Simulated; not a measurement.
# Relaxation around V on the Ga site in GaAs

V on the Ga site in GaAs, a crystal with space group F4̄3m: neutral, in a supercell of 64 atoms whose total spin moment was set to 2 μB. The atoms were relaxed with PBEsol.

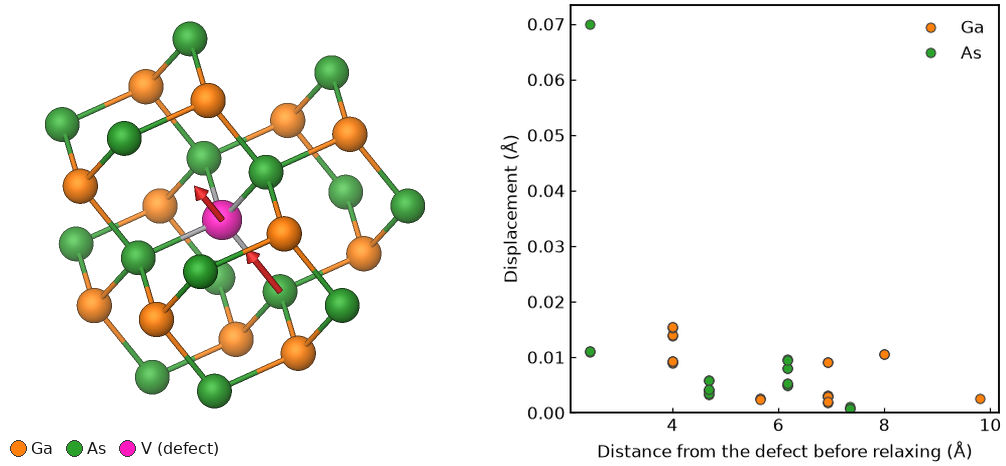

Left: the surroundings of the defect before relaxing, with arrows 21 times as long as the displacements. Right: how far each other atom moves.

The nearest neighbours of the V atom are four As. Their distance from it shrinks from 2.45 to 2.43 Å on average. The largest displacement of another atom is 0.07 Å; beyond 5.7 Å, half the shortest distance between a defect and its periodic image, no atom moves by more than 0.02 Å.

Run time: 13 min on 4 threads of Arm Neoverse V2, shared host (relaxation of atoms, PBEsol, spin-polarised, VGa31As32, 64 atoms, k-mesh 1×1×1, cutoff 420 eV).
